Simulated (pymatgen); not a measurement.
# X-ray and neutron powder patterns of CuSe₂

CuSe₂, cubic, space group Pa3̄ (No. 205), a = 6.116 Å. The two patterns below are simulations from the same structure, for Cr Kα radiation (2.2910 Å) and neutrons of 1.494 Å (without magnetic scattering). The axis d doesn’t depend on the wavelength, so lines of the same planes stand at the same place.

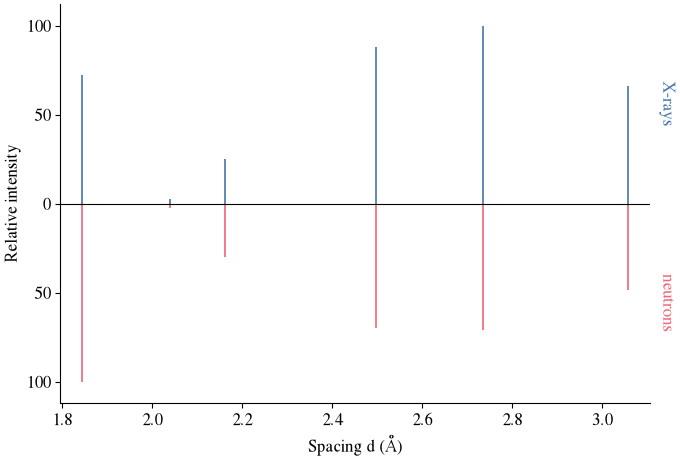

In the range that both cover, (210) (d = 2.735 Å) is the strongest line with X-rays and (311) (d = 1.844 Å) with neutrons. (311) goes from 72 % with X-rays to 100 % with neutrons. (210) goes from 100 % with X-rays to 71 % with neutrons. X-rays scatter from electrons, so Se with 34 of them outweighs Cu with 29, and the atoms' scattering falls off towards small d. Neutrons scatter from nuclei, without such a fall-off, and with scattering lengths that have nothing to do with the number of electrons: 8.0 fm for Se and 7.7 fm for Cu. The X-ray pattern was computed with a B factor of 1.0 Å², the neutron pattern with a B factor of 0.3 Å². Both patterns are scaled to their strongest line in the range shown; lines under about 1 % are missing.

Run times and hardware (pymatgen, CuSe2), all on 1 thread of Arm Neoverse V1, shared host:

| run | wall time |
| --- | --- |
| X-ray powder pattern | 1.8 s |
| neutron powder pattern | 1.3 s |
